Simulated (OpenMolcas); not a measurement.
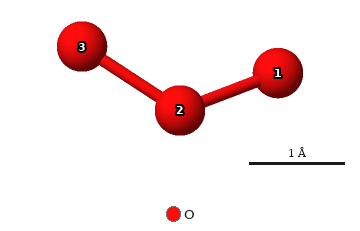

Fig. 1: The structure as given in the input (ball-and-stick view, seen at a tilt; atoms are numbered from 1 in the order of the input). Bond lengths as drawn: O–O 1.24 Å.

# Run report: O₃, geometry relaxation (part 1 of 4)

System: O₃, SMILES O=[O+][O-].
Method: B3LYP/6-31G*, RKS (OpenMolcas 26.06).

The geometry comes from this level: PBE0-D4/def2-TZVP.

## The input
```
&GATEWAY
 BasLib
 $CurrDir
 Coord
 3
 angstrom
 O        0.848700      -0.535900       0.409500
 O       -0.228900      -0.317600      -0.159400
 O       -0.619800       0.853500      -0.250100
 Basis
 6-31Gs
 Group
 NoSym
>>> EXPORT MOLCAS_MAXITER=50
>>> Do While

&SEWARD

&SCF
 KSDFT
 B3LYP
 PrOrbitals
 0

&SLAPAF
>>> EndDo
>>> COPY $Project.Opt.xyz $CurrDir/final.xyz
>>> COPY $Project.slapaf.h5 $CurrDir/final.slapaf.h5

&MCKINLEY
```

Machine: 1 thread of AMD EPYC (Zen 3), 192 GiB of memory available, shared host.

Launched with:
```bash
export MOLCAS_MEM=1860
pymolcas test.inp > test.log
```

## The program's output
```
--- Start Module: gateway ---

                                              &GATEWAY

                       available to each process: 1.9 GB of memory, 1 thread

 Basis Set     1 Label: O.6-31GS
 Basis set is read from library:.
 basistype.tbl is not found

++    Symmetry information:
      ---------------------

                    Character Table for C1

                             E
                    a        1  x, y, xy, Rz, z, xz, Ry, yz, Rx, I
--

++    Basis set information:
      ----------------------

      Basis set label: O.6-31GS.........

      Electronic valence basis set:
      ------------------
      Associated Effective Charge   8.000000 au
      Associated Actual Charge      8.000000 au
      Nuclear Model: Point charge

      Shell  nPrim  nBasis  Cartesian Spherical Contaminant
         s      10       3        X
         p       4       2        X
         d       1       1        X
--

++    Molecular structure info:
      -------------------------

                    ************************************************
                    **** Cartesian Coordinates / bohr, angstrom ****
                    ************************************************

     Center  Label                x              y              z                     x              y              z
        1      O1               1.603811      -1.012704       0.773843              0.848700      -0.535900       0.409500
        2      O2              -0.432558      -0.600177      -0.301222             -0.228900      -0.317600      -0.159400
        3      O3              -1.171252       1.612881      -0.472621             -0.619800       0.853500      -0.250100

                    ***************************************
                    *    InterNuclear Distances / bohr    *
                    ***************************************

               1 O1            2 O2            3 O3
    1 O1       0.000000
    2 O2       2.339389        0.000000
    3 O3       4.018500        2.339374        0.000000

                    *******************************************
                    *    InterNuclear Distances / angstrom    *
                    *******************************************

               1 O1            2 O2            3 O3
    1 O1       0.000000
    2 O2       1.237951        0.000000
    3 O3       2.126499        1.237944        0.000000

                    **************************************
                    *    Valence Bond Angles / degree    *
                    **************************************
                          Atom centers                 Phi
                      1 O1       2 O2       3 O3       118.38
--

            Nuclear Potential Energy             70.64164831 au

--- Stop Module: gateway /rc=_RC_ALL_IS_WELL_ ---

>>> EXPORT MOLCAS_MAXITER = 50

--- Start Module: seward ---

                                              &SEWARD

                       available to each process: 1.9 GB of memory, 1 thread

               SEWARD will generate:
                  Multipole Moment integrals up to order  2
                  Kinetic Energy integrals
                  Nuclear Attraction integrals (point charge)
                  One-Electron Hamiltonian integrals
                  Velocity integrals
                  Orbital angular momentum around ( -0.0000  -0.0000   0.0000 )
                  Velocity quadrupole around ( -0.0000  -0.0000   0.0000 )
                  Two-Electron Repulsion integrals

                   Integrals are discarded if absolute value <: 1.00E-14
                   Integral cutoff threshold is set to       <: 1.00E-16

            Nuclear Potential Energy             70.64164831 au

      Basis set specifications :
      Symmetry species         a
      Basis functions           45

--- Stop Module: seward /rc=_RC_ALL_IS_WELL_ ---
--- Module seward spent 1 second ---

--- Start Module: scf ---

                                                &SCF

                       available to each process: 1.9 GB of memory, 1 thread

 ###############################################################################
 ###     Minimized-density-differences option turned off!                    ###
 ###############################################################################
++    Input section:
      --------------

      Header of the integral files:

      Cartesian coordinates in angstrom:
      -----------------------------------------------------
      No.  Label        X            Y            Z
      -----------------------------------------------------
       1   O1         0.84870000  -0.53590000   0.40950000
       2   O2        -0.22890000  -0.31760000  -0.15940000
       3   O3        -0.61980000   0.85350000  -0.25010000
      -----------------------------------------------------
      Nuclear repulsion energy =   70.64164831
--

++    Orbital specifications:
      -----------------------

      Symmetry species               1
                                     a
      Frozen orbitals                0
      Occupied orbitals             12
      Secondary orbitals            33
      Deleted orbitals               0
      Total number of orbitals      45
      Number of basis functions     45
--

      Molecular charge                           0.000

      Numerical integration parameters
      --------------------------------
      Radial quadrature type:                         MHL
      Size of radial grid:                            75
      Lebedev angular grid:                           29
      Angular grid pruned with the crowding factor:  3.00E+00
                                 and fading factor:  6.00E+00
      Screening threshold for integral computation:   1.00E-11
      Radial quadrature accuracy:                     1.00E-25
      Maximum batch size:                             128
      AO values are stored on disk
      The same grid will be used for all iterations.

      DFT functional specifications
      -----------------------------
      Using Libxc version: 6.2.2
      Please cite the following reference:
      S. Lehtola, C. Steigemann, M. J.T. Oliveira, and M. A.L. Marques.,  SoftwareX 7, 1–5 (2018) doi:10.1016/j.softx.2017.11.002

      * B3LYP

++    Optimization specifications:
      ----------------------------

      SCF Algorithm: Conventional
      D(i)-D(i-1) density differences are used
      Number of density matrices in core                 5
      Maximum number of NDDO SCF iterations            400
      Maximum number of HF SCF iterations              400
      Threshold for SCF energy change             1.00E-09
      Threshold for density matrix                1.00E-04
      Threshold for Fock matrix                   1.50E-04
      Threshold for linear dependence             1.00E-09
      Threshold at which DIIS is turned on        1.50E-01
      Maximum depth in the DIIS procedure                5
      Maximum depth in the BFGS Hessian update          30
      Threshold at which QNR/C2DIIS is turned on  7.50E-02
      Threshold for Norm(delta) (QNR/C2DIIS)      1.00E-03
      All orbitals punched on: SCFORB
--

      Input vectors read from INPORB
      Orbital file label: *Guess orbitals

++ Convergence information
                                   B3LYP      iterations: Energy and convergence statistics

Iter     Tot. B3LYP      One-elec.       Two-elec.     Energy      Max Dij or  Max Fij      DNorm      TNorm      AccCon     Time
         Energy          Energy          Energy        Change      Delta Norm                                                in Sec.
   1  -224.746592880  -464.646179905   169.257938713   0.00E+00    8.79E-01*   3.09E-01*    6.10E+00   1.55E+02   None         0.
   2  -223.793280009  -475.694692456   181.259764136   9.53E-01*   1.23E-01*   1.77E-01*    3.64E+00   1.61E+02   EDIIS        0.
   3  -225.385614726  -470.949496972   174.922233934  -1.59E+00*   5.02E-02*   3.02E-02*    1.12E+00   1.58E+02   c2DIIS       0.
   4  -225.401210027  -469.162248380   173.119390042  -1.56E-02*   6.17E-02*   2.51E-02*    2.72E-01   1.57E+02   QNRc2DIIS    0.
   5  -225.398581807  -470.017827463   173.977597345   2.63E-03*   4.21E-02*   3.67E-02*    2.20E-01   1.57E+02   QNRc2DIIS    0.
   6  -225.404156525  -469.978594432   173.932789596  -5.57E-03*   1.30E-02*   9.48E-03*    1.36E-01   1.58E+02   QNRc2DIIS    0.
   7  -225.404846823  -469.707116030   173.660620895  -6.90E-04*   2.42E-03*   2.17E-03*    5.30E-02   1.57E+02   QNRc2DIIS    0.
   8  -225.404861544  -469.702480779   173.655970924  -1.47E-05*   3.81E-04    2.94E-04*    7.88E-03   1.57E+02   QNRc2DIIS    0.
   9  -225.404862139  -469.705681103   173.659170652  -5.95E-07*   1.09E-04    5.48E-05     1.87E-03   1.57E+02   QNRc2DIIS    0.
  10  -225.404862160  -469.705349286   173.658838814  -2.06E-08*   1.22E-05    4.46E-06     4.60E-04   1.57E+02   QNRc2DIIS    0.
  11  -225.404862160  -469.705402699   173.658892228  -2.48E-10    2.03E-06    1.26E-06     6.73E-05   1.57E+02   QNRc2DIIS    0.

       Convergence after  11 Iterations
--

 *****************************************************************************************************************************
 *                                             SCF/KS-DFT Program, Final results                                             *
 *                                                       Final Results                                                       *
 *****************************************************************************************************************************

::    Total KS-DFT energy                            -225.4048621600
      One-electron energy                            -469.7054026991
      Two-electron energy                             173.6588922276
      Nuclear repulsion energy                         70.6416483116
      Kinetic energy (interpolated)                   223.7403961288
      Virial theorem                                    1.0074392736
      Total spin, S(S+1)                                0.0000000000
      Total spin, S                                     0.0000000000
      Max non-diagonal density matrix element           0.0000012013
      Max non-diagonal Fock matrix element              0.0000006562

      No orbitals printed

++    Molecular charges:
      ------------------

      Mulliken charges per centre
      ---------------------------

                O1      O2      O3
      Total    8.1231  7.7538  8.1231

      N-E     -0.1231  0.2462 -0.1231

      Total electronic charge=   24.000000

      Total            charge=   -0.000000
--

++    Molecular properties:
      ---------------------

      Charge (e):
                      =   -0.0000
      Dipole Moment (debye):
      Origin of the operator (angstrom)=   -0.0000   -0.0000    0.0000
                   X= -3.4336E-01               Y= -4.7638E-01               Z= -2.3910E-01           Total=  6.3404E-01
      Quadrupole Moment (debye*angstrom):
      Origin of the operator (angstrom)=   -0.0000   -0.0000    0.0000
                  XX= -1.5880E+01              XY=  6.6986E-01              XZ= -8.4561E-01              YY= -1.6106E+01
                  YZ=  1.6732E-01              ZZ= -1.4658E+01
      In traceless form (debye*angstrom)
                  XX= -4.9766E-01              XY=  1.0048E+00              XZ= -1.2684E+00              YY= -8.3692E-01
                  YZ=  2.5098E-01              ZZ=  1.3346E+00
--

--- Stop Module: scf /rc=_RC_ALL_IS_WELL_ ---
--- Module scf spent 2 seconds ---

--- Start Module: slapaf ---

                                              &SLAPAF

                       available to each process: 1.9 GB of memory, 1 thread

--- Stop Module: slapaf /rc=_RC_INVOKED_OTHER_MODULE_ ---

--- Start Module: alaska ---

                                              &ALASKA

                       available to each process: 1.9 GB of memory, 1 thread

                     Threshold for contributions to the gradient: 1.000E-07

                    ********************************************
                    * Symmetry Adapted Cartesian Displacements *
                    ********************************************

           Irreducible representation : a
           Basis function(s) of irrep: x, y, xy, Rz, z, xz, Ry, yz, Rx, I

 Basis Label        Type   Center Phase
   1   O1           x         1     1
   2   O1           y         1     1
   3   O1           z         1     1
   4   O2           x         2     1
   5   O2           y         2     1
   6   O2           z         2     1
   7   O3           x         3     1
   8   O3           y         3     1
   9   O3           z         3     1

                     No automatic utilization of translational and rotational invariance of the energy is employed.

 DFT contribution computed for a moving grid.

 Conventional ERI gradients!

 **************************************************
 *              Molecular gradients               *
 **************************************************

  Irreducible representation: a
 ------------------------------------------------------------------------------------------
                              X                       Y                       Z
 ------------------------------------------------------------------------------------------
  O1               -2.87351367955342E-02    6.24205129213884E-03   -1.51256247727618E-02
  O2                1.79484584421603E-02    2.49136286838070E-02    1.24999031701227E-02
  O3                1.07866783533499E-02   -3.11556799759405E-02    2.62572160263685E-03
 ------------------------------------------------------------------------------------------

--- Stop Module: alaska /rc=_RC_ALL_IS_WELL_ ---

--- Start Module: slapaf ---

                                              &SLAPAF

                       available to each process: 1.9 GB of memory, 1 thread

++       Slapaf input parameters:
         ------------------------

 Maximum number of iterations:                50
 Convergence test a la Schlegel.
 Convergence criterion on gradient/para.<=: 3.0E-04
 Convergence criterion on step/parameter<=: 3.0E-04
 Convergence criterion on energy change <=: 0.0E+00
 Parameters for step-restricted optimization
 Maximum step length (initial seed):       3.00E-01

 -RFO activated with parameters:
   Maximum number of data points used in RFO:      5
 Line search is performed

 -Optimization for minimum.
  Optimization method: RS-RFO.

 -Initial Hessian guessed by Hessian Model Function (HMF).
  HMF augmented with weak interactions.

 -Hessian update method: Broyden-Fletcher-Goldfarb-Shanno
  Maximum number of points in Hessian update:  5

 -Relaxation will be done on non-redundant internal coordinates, based on
  force constant weighted redundant internal coordinates.

--

 ******************************************
 * Statistics of the internal coordinates *
 ******************************************
 Translations and Rotations:         0
 Bonds                     :         2
 Angles                    :         1
 Torsions                  :         0
 Out-of-plane angles       :         0

**********************************************************************************************************************
*                                    Energy Statistics for Geometry Optimization                                     *
**********************************************************************************************************************
                       Energy     Grad      Grad              Step                 Estimated   Geom       Hessian
Iter      Energy       Change     Norm      Max    Element    Max     Element     Final Energy Update Update   Index
  1   -225.40486216  0.00000000 0.057328  0.034316 nrc003  -0.034005  nrc002     -225.40590768 RS-RFO  None      0

       +----------------------------------+----------------------------------+
       +    Cartesian Displacements       +    Gradient in internals         +
       +  Value      Threshold Converged? +  Value      Threshold Converged? +
 +-----+----------------------------------+----------------------------------+
 + RMS + 2.2375E-02  1.2000E-03     No    + 3.3098E-02  3.0000E-04     No    +
 +-----+----------------------------------+----------------------------------+
 + Max + 2.5680E-02  1.8000E-03     No    + 3.4316E-02  4.5000E-04     No    +
 +-----+----------------------------------+----------------------------------+

 Convergence not reached yet!
```

Timing: the OpenMolcas run behind this (3 atoms in its input) took 44 s on one thread of AMD EPYC 7R43 (Zen 3). The machine was shared with other jobs, which can slow a run.
